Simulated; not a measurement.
# NaLaS₂: electrons along c and perpendicular to it

NaLaS₂ in the trigonal space group R3̄m; a = 4.152 Å and c = 19.159 Å. The plot compares the c axis with directions perpendicular to it, at 300 K. The bands were computed in the unnamed code with LDA on 18 × 18 × 18 k-points. Transport follows from them with one relaxation time τ for all states and with bands that stay as they are when carriers are added.

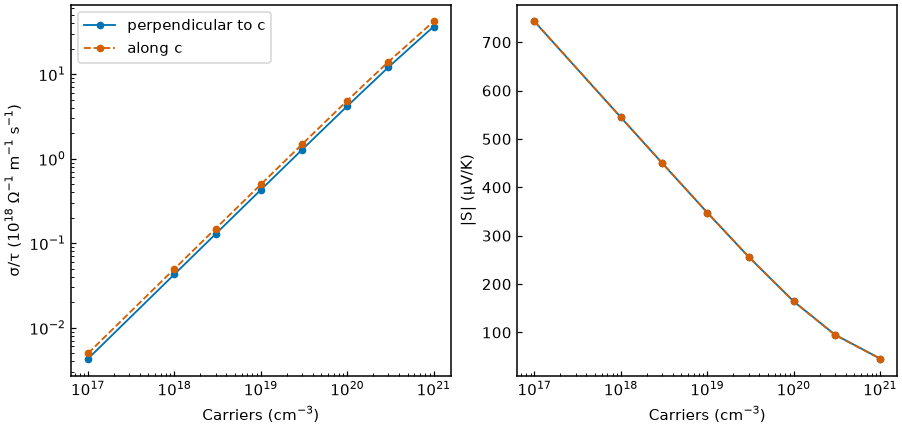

At 10²⁰ electrons per cm³ σ/τ is 1.2 times as large along c as perpendicular to it, and |S| is 164 µV/K in both. The ratio is that of σ/τ; a relaxation time that depends on direction would change it. The run says nothing on whether this crystal structure is the stable one.

Measured cost of this study's runs, whether or not they are used above (unnamed code, LDA, NaLaS2, 4 atoms, cutoff 420 eV), all on 2 threads of Arm Neoverse V2, shared host:

| run | k-mesh | dense mesh | runs | wall time |
| --- | --- | --- | --- | --- |
| SCF | 6×6×6 | – | 1 | 1.6 s |
| cell relaxation | 9×9×9 | – | 2 | 8.1 to 35 s each |
| SCF, dense-mesh levels and bands, from a saved state | 9×9×9 | 18×18×18 | 1 | 19 s |
| SCF and states at listed k-points, from a saved state | 9×9×9 | – | 3 | 4 to 7.2 s each |
